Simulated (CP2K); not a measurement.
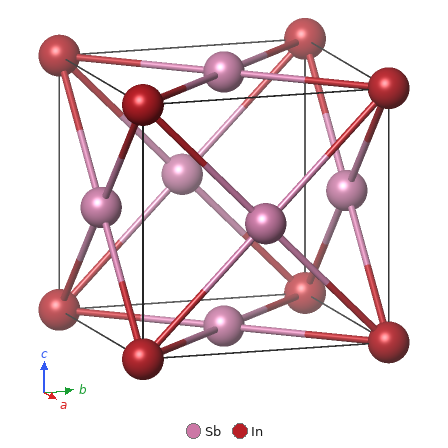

System: InSb₃, space group Pm-3m (No. 221). The picture shows the conventional cell.

The given structure:
```yaml
crystal:
  lattice:
    - [4.80637, 0.00000, 0.00000]
    - [0.00000, 4.80637, 0.00000]
    - [0.00000, 0.00000, 4.80637]
  atoms:
    - { symbol: Sb, position: [0.50000, 0.50000, 0.00000] }
    - { symbol: Sb, position: [0.00000, 0.50000, 0.50000] }
    - { symbol: Sb, position: [0.50000, 0.00000, 0.50000] }
    - { symbol: In, position: [0.00000, 0.00000, 0.00000] }
```

Calculation (CP2K 2026.2): DFT in Gaussian orbitals with a plane-wave density, no spin polarisation; energies at scaled volumes of the given cell, shape and fractions fixed, counted from the fit's minimum, third-order Birch-Murnaghan fit. Level: PBEsol.

- k mesh: 6×6×6
- occupations: Fermi–Dirac
- smearing width: 0.05 eV
- potentials: GTH PBE with UZH TZVP basis
- density cutoff: 6123 eV
- program settings: ngrids 4, basis sets Sb TZVP-MOLOPT-PBE-GTH-q5, basis sets In TZVP-MOLOPT-PBE-GTH-q13, cutoff ry 450 Ry, rel cutoff ry 60 Ry

Describe the result: the energy and pressure against volume. The volume takes the values 26.09, 26.65, 27.20, 27.76, 28.31, 28.87, 29.42 Å³/atom.

A third-order Birch–Murnaghan fit gives V0 = 27.40 Å³/atom, B0 = 56.6 GPa and B′ = 4.9. The energy is 12.17 meV/atom at volume 26.09 Å³/atom and 22.88 meV/atom at 29.42 Å³/atom; the lowest computed point is at volume 27.20 Å³/atom (0.26 meV/atom), in a single well. The pressure falls from 3.12 GPa at volume 26.09 Å³/atom to −3.37 GPa at 29.42 Å³/atom, and changes sign near 27.41 Å³/atom.

```csv
volume (Å³/atom),energy (meV/atom),pressure (GPa)
26.09,12.17,3.12
26.65,3.88,1.69
27.20,0.26,0.42
27.76,0.79,-0.71
28.31,5.02,-1.71
28.87,12.51,-2.59
29.42,22.88,-3.37
```

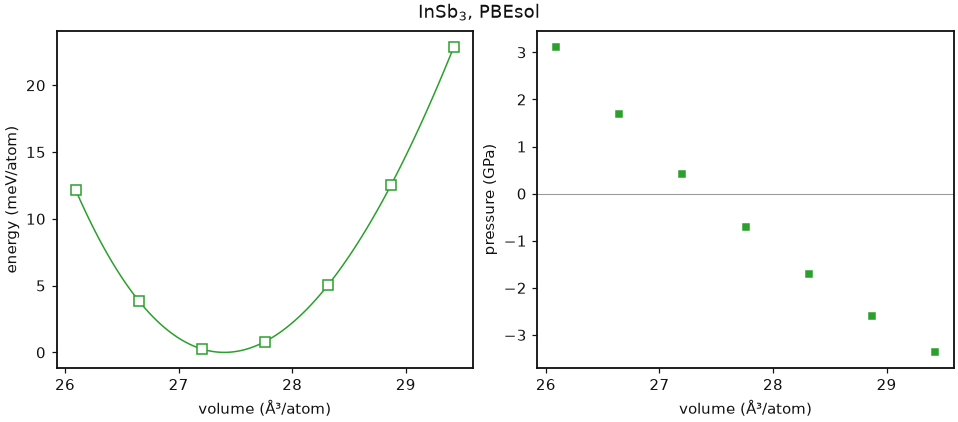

The PBEsol equation of state behind this (4 atoms in its input) took 2.2 min of wall time on 3 threads of Arm Neoverse V1. The host was shared, so the time is rough.
